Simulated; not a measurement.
## Geometry relaxation of NbN2 (part 1 of 3)

The run: geometry relaxation of NbN2 (C2/m, 6 atoms in the cell). Method and program: DFT PBE, scalar-relativistic, plane waves, PAW, no spin polarisation.

The structure was made by swapping elements on the sites of another compound; it need not be a known phase. It belongs to a series of runs on one base structure; here: As -> N on all its sites, cell and atoms relaxed. Figures and captions count atoms from 1; the log counts them from 0 in places.

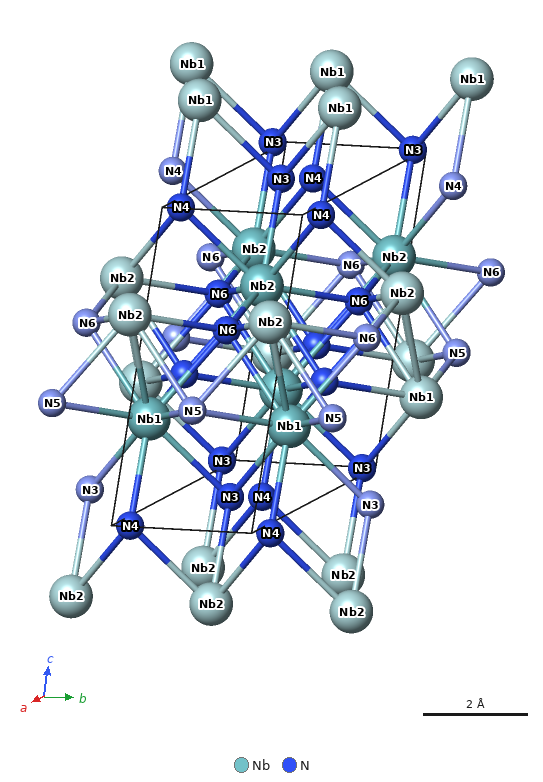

The starting structure (ball-and-stick view of the cell 2 times as large as that of the calculation, set on its symmetry axes, seen slightly off an axis; neighbours outside the cell are drawn fainter; atoms are numbered from 1 in the order of the input).

## Key numbers

| quantity | value |
| --- | --- |
| outcome | converged |
| space group (tolerance 0.01 Å) | C2/m (12) |
| electrons treated | 46 |
| free energy | −10643.3375 eV |
| Fermi energy | 15.845 eV |
| gap on the k-point mesh | none (metallic) |
| pressure | −0.07 GPa |
| final volume | 58.01 Å³ |
| largest force (length of the vector) at the end | 0.009 eV/Å |
| final cell | a = 3.940 Å, b = 3.940 Å, c = 6.175 Å, α = 116.48°, β = 116.48°, γ = 43.65° |
| hardware | 1 thread of Intel Xeon @ 2.70GHz, 189 GiB of memory available, shared host |
| wall time | 1.7 min |
| peak memory | 0.45 GiB |

## The input
```yaml
crystal:
  lattice:
    - [3.9411988318, -1.4247536233, 0.0002843035]
    - [3.9411988318, 1.4247536233, 0.0002843035]
    - [-3.2278852573, 0.0, 5.726445891]
  atoms:
    - { symbol: Nb, position: [0.8248583374, 0.861525004, 0.3041765916] }
    - { symbol: Nb, position: [0.138474996, 0.1751416626, 0.6958234084] }
    - { symbol: "N", position: [0.1231490442, 0.1598157108, 0.0285135331] }
    - { symbol: "N", position: [0.8401842892, 0.8768509558, 0.9714864669] }
    - { symbol: "N", position: [0.5765242144, 0.6131908811, 0.3932131535] }
    - { symbol: "N", position: [0.3868091189, 0.4234757856, 0.6067868465] }
basis:
  ecutwfc: 420
kpoints:
  mp_grid: { grid: [8, 8, 4] }
hamiltonian:
  xc: pbe
scf:
  occupations: { method: gaussian, width: 0.1 }
output:
  forces: true
  stress: true
  eigenvalues: true
relax:
  adjacent_minimum: "off"
  f_tol: 0.05
  max_steps: 60
  cell: { stress_tol: 0.5 }
```

Launch command:
```bash
dft run input.yaml --threads 1 --pin off --max-ram 2560MiB --backend cpu --events-out ev --progress --plain --runs-dir out
```

## Log
```
Engine: dft, x86_64-unknown-linux-gnu
Pseudopotentials: kind: paw
Pseudopotential: Nb, paw, valence charge 13, recommended cutoff 420 eV (normal), Nb.paw
Pseudopotential: N, paw, valence charge 5, recommended cutoff 420 eV (normal), N.paw
Functional definition: PBE
  parameter kappa = 0.804
  parameter beta = 0.06672455060314922
  exchange = pbe_x(kappa = kappa, mu = beta*pi^2/3)
  correlation = pbe_c(beta = beta)
Crystal: 6 atoms, lattice volume = 64.313 Å³
Basis set: ecut = 420 eV, 1235 PW (Γ), exchange–correlation on 60×60×90 points (8 copies of the dense FFT grid, shifted against one another)
Bands: 29, of which v1, the nominal top of the filled ones, is band 23 counted from 1 (22 counted from 0)
Symmetry: 4 space group operations
Space group: C2/m (ITA 12), of the structure as read, at distance tolerance 4.0e-5 Å
k-points: 78 of 256
Non-local potential: Nb, projectors of the file, l = 0: 3, l = 1: 2, l = 2: 2, l = 3: 1
Non-local potential: N, projectors of the file, l = 0: 2, l = 1: 2, l = 2: 1
PAW form: soft (Blöchl's): semilocal exchange-correlation on the pseudo side does not see the compensation charge
PAW one-centre angular grid: Nb, 590 points (default); XC on 64 Gauss nodes
PAW one-centre angular grid: N, 110 points (default); XC on 64 Gauss nodes
Initial density: superposition of atomic densities (neutral atoms: chi_scale 0, normalization atom), corrected by the library's trained network
Initial wavefunctions: pseudopotential atomic-orbital guess
Functional: x = pbe(κ = 0.804, μ = 0.2195149727645171), c = pbe(β = 0.06672455060314922)
SCF iter   1: F=—  HF=-10640.207913 eV  |F-HF|=—  |Δ(HF+E_count)|=         —  Δρ=1.82e-2  dr2=3.16e-1  ethr=1.77e-3  ⟨swp⟩=5.9  Hψ=9815  notcnv=0
preconditioner: auto → Kerker (q_TF=auto, 2.580 Å⁻¹)  [metal: Δε(μ)=0.047 eV  Ē_g=8.328 eV  σ=0.100 eV  W_gap=0.26  n_scr=20 (ndim 8)  ℏωp=25.4 eV  f_vac=0.000  D(μ)=0.53/eV (n_scr^D=2)]
SCF iter   2: F=—  HF=-10640.174174 eV  |F-HF|=—  |Δ(HF+E_count)|=   3.37e-2  Δρ=7.37e-3  dr2=5.88e-2  ethr=6.87e-4  ⟨swp⟩=1.1  Hψ=2896  notcnv=0  defer=1
SCF iter   3: F=—  HF=-10640.168116 eV  |F-HF|=—  |Δ(HF+E_count)|=   6.06e-3  Δρ=1.52e-3  dr2=2.76e-3  ethr=1.28e-4  ⟨swp⟩=2.1  Hψ=2807  notcnv=0  defer=1
SCF iter   4: F=—  HF=-10640.167740 eV  |F-HF|=—  |Δ(HF+E_count)|=   3.76e-4  Δρ=3.31e-4  dr2=2.23e-4  ethr=6.00e-6  ⟨swp⟩=2.1  Hψ=3016  notcnv=0  defer=1
SCF iter   5: F=—  HF=-10640.167713 eV  |F-HF|=—  |Δ(HF+E_count)|=   2.72e-5  Δρ=1.17e-4  dr2=1.43e-5  ethr=4.84e-7  ⟨swp⟩=2.6  Hψ=3271  notcnv=0  defer=1
SCF iter   6: F=—  HF=-10640.167710 eV  |F-HF|=—  |Δ(HF+E_count)|=   2.80e-6  Δρ=3.38e-5  dr2=1.23e-6  ethr=3.11e-8  ⟨swp⟩=2.0  Hψ=3269  notcnv=0  defer=19
SCF iter   7: F=-10640.167711 eV  HF=-10640.167710 eV  |F-HF|=1.93e-8  |Δ(HF+E_count)|=   3.98e-7  Δρ=9.38e-6  dr2=6.97e-8  ethr=2.17e-10  ⟨swp⟩=8.1  Hψ=10590  notcnv=0
SCF 1 converged in 7 iterations: F = -10640.167711 eV  dr2 = 6.97e-8
  greatest PAW one-centre occupation: 0.998 electrons in one spin orbital (limit 2), on the Nb atom at site 1 (counted from 0), in its partial waves of l = 0
relax step   1: F+E_penalty+E_count = -10640.16771050 eV  Δ(F+E_penalty+E_count) = +0.000e0 eV  max|allowed force component| = 3.471e0 eV/Å  Δτ_max = 0.0000 Å  P = -15.707 GPa  Ω = 64.313 Å³  (7 SCF iters, dr2 threshold 1.00e-7 eV, accepted)
Crystal: 6 atoms, lattice volume = 61.669 Å³
Basis set: ecut = 420 eV, 1197 PW (Γ), exchange–correlation on 60×60×90 points (8 copies of the dense FFT grid, shifted against one another)
Initial density: handed on by an earlier stage of this run
Initial wavefunctions: those handed on with the density
SCF iter   1: F=—  HF=-10641.950184 eV  |F-HF|=—  |Δ(HF+E_count)|=         —  Δρ=4.71e-2  dr2=1.99e0  ethr=3.10e-3  ⟨swp⟩=9.7  Hψ=12188  notcnv=0
preconditioner: auto → Kerker (q_TF=auto, 2.598 Å⁻¹)  [metal: Δε(μ)=0.037 eV  Ē_g=8.973 eV  σ=0.100 eV  W_gap=0.20  n_scr=20 (ndim 8)  ℏωp=25.9 eV  f_vac=0.000  D(μ)=1.57/eV (n_scr^D=6)]
SCF iter   2: F=—  HF=-10641.727467 eV  |F-HF|=—  |Δ(HF+E_count)|=   2.23e-1  Δρ=1.83e-2  dr2=4.04e-1  ethr=3.10e-3  ⟨swp⟩=2.0  Hψ=3191  notcnv=0  defer=45
SCF iter   3: F=—  HF=-10641.678756 eV  |F-HF|=—  |Δ(HF+E_count)|=   4.87e-2  Δρ=3.90e-3  dr2=1.86e-2  ethr=8.78e-4  ⟨swp⟩=2.1  Hψ=2947  notcnv=0  defer=108
SCF iter   4: F=—  HF=-10641.675197 eV  |F-HF|=—  |Δ(HF+E_count)|=   3.56e-3  Δρ=7.86e-4  dr2=1.38e-3  ethr=4.04e-5  ⟨swp⟩=2.4  Hψ=3163  notcnv=0  defer=108
SCF iter   5: F=—  HF=-10641.674958 eV  |F-HF|=—  |Δ(HF+E_count)|=   2.40e-4  Δρ=2.98e-4  dr2=7.08e-5  ethr=2.99e-6  ⟨swp⟩=2.2  Hψ=2903  notcnv=0  defer=108
SCF iter   6: F=—  HF=-10641.674958 eV  |F-HF|=—  |Δ(HF+E_count)|=   2.62e-7  Δρ=7.39e-5  dr2=5.50e-6  ethr=1.54e-7  ⟨swp⟩=2.2  Hψ=3251  notcnv=0  defer=109
SCF iter   7: F=-10641.674959 eV  HF=-10641.674959 eV  |F-HF|=9.36e-8  |Δ(HF+E_count)|=   1.23e-6  Δρ=2.38e-5  dr2=4.49e-7  ethr=1.30e-9  ⟨swp⟩=10.4  Hψ=10841  notcnv=0
the search or the solves at the SCF's close seem to have found levels that the self-consistency loop had missed (the run counts 2). By its estimate they hold under 1e-12 electrons; where the run keeps them, the occupations were computed again with them
SCF 2 converged in 7 iterations: F = -10641.674959 eV  dr2 = 4.49e-7
  greatest PAW one-centre occupation: 0.999 electrons in one spin orbital (limit 2), on the Nb atom at site 1 (counted from 0), in its partial waves of l = 0
relax step   2: F+E_penalty+E_count = -10641.67495926 eV  Δ(F+E_penalty+E_count) = -1.507e0 eV  max|allowed force component| = 2.736e0 eV/Å  Δτ_max = 0.1225 Å  P = -9.920 GPa  Ω = 61.669 Å³  energy of the carried Pulay correction = +9.071e-3 eV  (7 SCF iters, dr2 threshold 6.00e-7 eV, accepted)
Crystal: 6 atoms, lattice volume = 57.705 Å³
Basis set: ecut = 420 eV, 1131 PW (Γ), exchange–correlation on 60×60×90 points (8 copies of the dense FFT grid, shifted against one another)
iter 1 solved again at ethr=1.58e-3 eV; its pass at ethr=3.10e-3 eV (dr2=7.27e-1 eV) is discarded
SCF iter   1: F=—  HF=-10642.821828 eV  |F-HF|=—  |Δ(HF+E_count)|=         —  Δρ=3.98e-2  dr2=7.19e-1  ethr=1.58e-3  ⟨swp⟩=1.0  Hψ=15452  notcnv=0
preconditioner: auto → Kerker (q_TF=auto, 2.627 Å⁻¹)  [metal: Δε(μ)=0.052 eV  Ē_g=16.733 eV  σ=0.100 eV  W_gap=0.28  n_scr=18 (ndim 8)  ℏωp=31.7 eV  f_vac=0.000  D(μ)=1.39/eV (n_scr^D=6)]
SCF iter   2: F=—  HF=-10642.704165 eV  |F-HF|=—  |Δ(HF+E_count)|=   1.18e-1  Δρ=1.57e-2  dr2=9.84e-2  ethr=1.56e-3  ⟨swp⟩=2.1  Hψ=3215  notcnv=0  defer=2
SCF iter   3: F=—  HF=-10642.689233 eV  |F-HF|=—  |Δ(HF+E_count)|=   1.49e-2  Δρ=3.39e-3  dr2=3.03e-3  ethr=2.14e-4  ⟨swp⟩=2.1  Hψ=3263  notcnv=0  defer=2
SCF iter   4: F=—  HF=-10642.690051 eV  |F-HF|=—  |Δ(HF+E_count)|=   8.18e-4  Δρ=5.42e-4  dr2=1.20e-4  ethr=6.58e-6  ⟨swp⟩=2.2  Hψ=3309  notcnv=0  defer=4
SCF iter   5: F=—  HF=-10642.690090 eV  |F-HF|=—  |Δ(HF+E_count)|=   3.90e-5  Δρ=1.45e-4  dr2=1.50e-5  ethr=2.61e-7  ⟨swp⟩=2.0  Hψ=3146  notcnv=0  defer=4
SCF iter   6: F=—  HF=-10642.690096 eV  |F-HF|=—  |Δ(HF+E_count)|=   5.92e-6  Δρ=4.16e-5  dr2=1.60e-6  ethr=3.26e-8  ⟨swp⟩=2.0  Hψ=3336  notcnv=0  defer=4
SCF iter   7: F=-10642.690096 eV  HF=-10642.690096 eV  |F-HF|=3.55e-8  |Δ(HF+E_count)|=   2.83e-7  Δρ=9.30e-6  dr2=8.74e-8  ethr=1.30e-9  ⟨swp⟩=6.9  Hψ=9639  notcnv=0
the search or the solves at the SCF's close seem to have found levels that the self-consistency loop had missed (the run counts 2). By its estimate they hold under 1e-12 electrons; where the run keeps them, the occupations were computed again with them
SCF 3 converged in 7 iterations: F = -10642.690096 eV  dr2 = 8.74e-8
relax step   3: F+E_penalty+E_count = -10642.69009642 eV  Δ(F+E_penalty+E_count) = -1.015e0 eV  max|allowed force component| = 3.365e0 eV/Å  Δτ_max = 0.1189 Å  P = +3.276 GPa  Ω = 57.705 Å³  energy of the carried Pulay correction = +2.340e-2 eV  (7 SCF iters, dr2 threshold 6.00e-7 eV, accepted)
Crystal: 6 atoms, lattice volume = 56.975 Å³
Basis set: ecut = 420 eV, 1107 PW (Γ), exchange–correlation on 60×60×90 points (8 copies of the dense FFT grid, shifted against one another)
iter 1 solved again at ethr=4.67e-4 eV; its pass at ethr=3.10e-3 eV (dr2=2.15e-1 eV) is discarded
SCF iter   1: F=—  HF=-10643.031918 eV  |F-HF|=—  |Δ(HF+E_count)|=         —  Δρ=2.05e-2  dr2=2.16e-1  ethr=4.67e-4  ⟨swp⟩=1.0  Hψ=15262  notcnv=0
preconditioner: auto → Kerker (q_TF=auto, 2.633 Å⁻¹)  [metal: Δε(μ)=0.011 eV  Ē_g=9.664 eV  σ=0.100 eV  W_gap=0.06  n_scr=18 (ndim 8)  ℏωp=26.9 eV  f_vac=0.000  D(μ)=1.45/eV (n_scr^D=6)]
SCF iter   2: F=—  HF=-10643.024461 eV  |F-HF|=—  |Δ(HF+E_count)|=   7.46e-3  Δρ=1.16e-2  dr2=7.84e-2  ethr=4.67e-4  ⟨swp⟩=1.0  Hψ=2262  notcnv=0
SCF iter   3: F=—  HF=-10643.016667 eV  |F-HF|=—  |Δ(HF+E_count)|=   7.79e-3  Δρ=1.62e-3  dr2=2.70e-3  ethr=1.70e-4  ⟨swp⟩=2.2  Hψ=2762  notcnv=0
SCF iter   4: F=—  HF=-10643.016248 eV  |F-HF|=—  |Δ(HF+E_count)|=   4.19e-4  Δρ=4.92e-4  dr2=1.43e-4  ethr=5.88e-6  ⟨swp⟩=2.5  Hψ=3567  notcnv=0
SCF iter   5: F=—  HF=-10643.016236 eV  |F-HF|=—  |Δ(HF+E_count)|=   1.22e-5  Δρ=1.17e-4  dr2=1.57e-5  ethr=3.10e-7  ⟨swp⟩=2.2  Hψ=3169  notcnv=0
SCF iter   6: F=—  HF=-10643.016235 eV  |F-HF|=—  |Δ(HF+E_count)|=   7.37e-7  Δρ=3.08e-5  dr2=7.84e-7  ethr=3.42e-8  ⟨swp⟩=2.2  Hψ=3020  notcnv=0
SCF iter   7: F=-10643.016235 eV  HF=-10643.016235 eV  |F-HF|=2.55e-9  |Δ(HF+E_count)|=   4.63e-8  Δρ=8.29e-6  dr2=3.86e-8  ethr=1.30e-9  ⟨swp⟩=6.7  Hψ=9349  notcnv=0
SCF 4 converged in 7 iterations: F = -10643.016235 eV  dr2 = 3.86e-8
relax step   4: F+E_penalty+E_count = -10643.01623492 eV  Δ(F+E_penalty+E_count) = -3.261e-1 eV  max|allowed force component| = 1.456e0 eV/Å  Δτ_max = 0.1270 Å  P = +0.818 GPa  Ω = 56.975 Å³  energy of the carried Pulay correction = +2.615e-2 eV  (7 SCF iters, dr2 threshold 6.00e-7 eV, accepted)
Crystal: 6 atoms, lattice volume = 55.527 Å³
Basis set: ecut = 420 eV, 1077 PW (Γ), exchange–correlation on 60×60×90 points (8 copies of the dense FFT grid, shifted against one another)
iter 1 solved again at ethr=1.55e-3 eV; its pass at ethr=3.10e-3 eV (dr2=7.13e-1 eV) is discarded
SCF iter   1: F=—  HF=-10642.270916 eV  |F-HF|=—  |Δ(HF+E_count)|=         —  Δρ=4.39e-2  dr2=7.09e-1  ethr=1.55e-3  ⟨swp⟩=1.0  Hψ=15250  notcnv=0
preconditioner: auto → Kerker (q_TF=auto, 2.644 Å⁻¹)  [metal: Δε(μ)=0.015 eV  Ē_g=17.273 eV  σ=0.100 eV  W_gap=0.08  n_scr=18 (ndim 8)  ℏωp=32.3 eV  f_vac=0.000  D(μ)=1.63/eV (n_scr^D=8)]
SCF iter   2: F=—  HF=-10642.139500 eV  |F-HF|=—  |Δ(HF+E_count)|=   1.31e-1  Δρ=2.25e-2  dr2=1.86e-1  ethr=1.54e-3  ⟨swp⟩=2.0  Hψ=3539  notcnv=0
SCF iter   3: F=—  HF=-10642.083043 eV  |F-HF|=—  |Δ(HF+E_count)|=   5.65e-2  Δρ=2.77e-3  dr2=8.29e-3  ethr=4.05e-4  ⟨swp⟩=2.0  Hψ=3900  notcnv=0
SCF iter   4: F=—  HF=-10642.081868 eV  |F-HF|=—  |Δ(HF+E_count)|=   1.17e-3  Δρ=8.76e-4  dr2=1.14e-3  ethr=1.80e-5  ⟨swp⟩=2.2  Hψ=3518  notcnv=0
SCF iter   5: F=—  HF=-10642.081742 eV  |F-HF|=—  |Δ(HF+E_count)|=   1.26e-4  Δρ=2.18e-4  dr2=3.71e-5  ethr=2.48e-6  ⟨swp⟩=2.1  Hψ=3059  notcnv=0
SCF iter   6: F=—  HF=-10642.081745 eV  |F-HF|=—  |Δ(HF+E_count)|=   2.84e-6  Δρ=5.07e-5  dr2=1.38e-6  ethr=8.06e-8  ⟨swp⟩=2.1  Hψ=3356  notcnv=0
SCF iter   7: F=-10642.081745 eV  HF=-10642.081745 eV  |F-HF|=6.53e-9  |Δ(HF+E_count)|=   2.61e-7  Δρ=1.41e-5  dr2=1.30e-7  ethr=1.30e-9  ⟨swp⟩=6.8  Hψ=9454  notcnv=0
SCF 5 converged in 7 iterations: F = -10642.081745 eV  dr2 = 1.30e-7
relax step   5: F+E_penalty+E_count = -10642.08174539 eV  Δ(F+E_penalty+E_count) = +9.345e-1 eV  max|allowed force component| = 1.081e1 eV/Å  Δτ_max = 0.1233 Å  P = +24.918 GPa  Ω = 55.527 Å³  energy of the carried Pulay correction = +3.169e-2 eV  (7 SCF iters, dr2 threshold 6.00e-7 eV, rejected (line search))
Crystal: 6 atoms, lattice volume = 57.695 Å³
Basis set: ecut = 420 eV, 1129 PW (Γ), exchange–correlation on 60×60×90 points (8 copies of the dense FFT grid, shifted against one another)
iter 1 solved again at ethr=1.05e-3 eV; its pass at ethr=3.10e-3 eV (dr2=4.83e-1 eV) is discarded
SCF iter   1: F=—  HF=-10643.351728 eV  |F-HF|=—  |Δ(HF+E_count)|=         —  Δρ=3.67e-2  dr2=4.85e-1  ethr=1.05e-3  ⟨swp⟩=1.0  Hψ=15031  notcnv=0
preconditioner: auto → Kerker (q_TF=auto, 2.627 Å⁻¹)  [metal: Δε(μ)=0.014 eV  Ē_g=9.633 eV  σ=0.100 eV  W_gap=0.08  n_scr=18 (ndim 8)  ℏωp=26.8 eV  f_vac=0.000  D(μ)=1.50/eV (n_scr^D=6)]
SCF iter   2: F=—  HF=-10643.262855 eV  |F-HF|=—  |Δ(HF+E_count)|=   8.89e-2  Δρ=1.98e-2  dr2=1.47e-1  ethr=1.05e-3  ⟨swp⟩=2.6  Hψ=3575  notcnv=0
SCF iter   3: F=—  HF=-10643.220523 eV  |F-HF|=—  |Δ(HF+E_count)|=   4.23e-2  Δρ=2.42e-3  dr2=6.93e-3  ethr=3.20e-4  ⟨swp⟩=2.0  Hψ=3896  notcnv=0
SCF iter   4: F=—  HF=-10643.219893 eV  |F-HF|=—  |Δ(HF+E_count)|=   6.30e-4  Δρ=7.99e-4  dr2=9.69e-4  ethr=1.51e-5  ⟨swp⟩=2.6  Hψ=3374  notcnv=0
SCF iter   5: F=—  HF=-10643.219830 eV  |F-HF|=—  |Δ(HF+E_count)|=   6.34e-5  Δρ=2.00e-4  dr2=3.85e-5  ethr=2.11e-6  ⟨swp⟩=2.0  Hψ=3056  notcnv=0
SCF iter   6: F=—  HF=-10643.219834 eV  |F-HF|=—  |Δ(HF+E_count)|=   4.51e-6  Δρ=4.62e-5  dr2=1.27e-6  ethr=8.37e-8  ⟨swp⟩=2.0  Hψ=3228  notcnv=0
SCF iter   7: F=—  HF=-10643.219833 eV  |F-HF|=—  |Δ(HF+E_count)|=   7.66e-7  Δρ=1.48e-5  dr2=1.50e-7  ethr=2.77e-9  ⟨swp⟩=2.0  Hψ=3338  notcnv=0
SCF iter   8: F=-10643.219833 eV  HF=-10643.219833 eV  |F-HF|=1.12e-9  |Δ(HF+E_count)|=   2.47e-8  Δρ=3.07e-6  dr2=5.47e-9  ethr=1.30e-11  ⟨swp⟩=3.8  Hψ=9897  notcnv=0
SCF 6 converged in 8 iterations: F = -10643.219833 eV  dr2 = 5.47e-9
relax step   6: F+E_penalty+E_count = -10643.21983334 eV  Δ(F+E_penalty+E_count) = -2.036e-1 eV  max|allowed force component| = 1.247e0 eV/Å  Δτ_max = 0.0463 Å  P = -0.898 GPa  Ω = 57.695 Å³  energy of the carried Pulay correction = +2.344e-2 eV  (8 SCF iters, accepted)
```
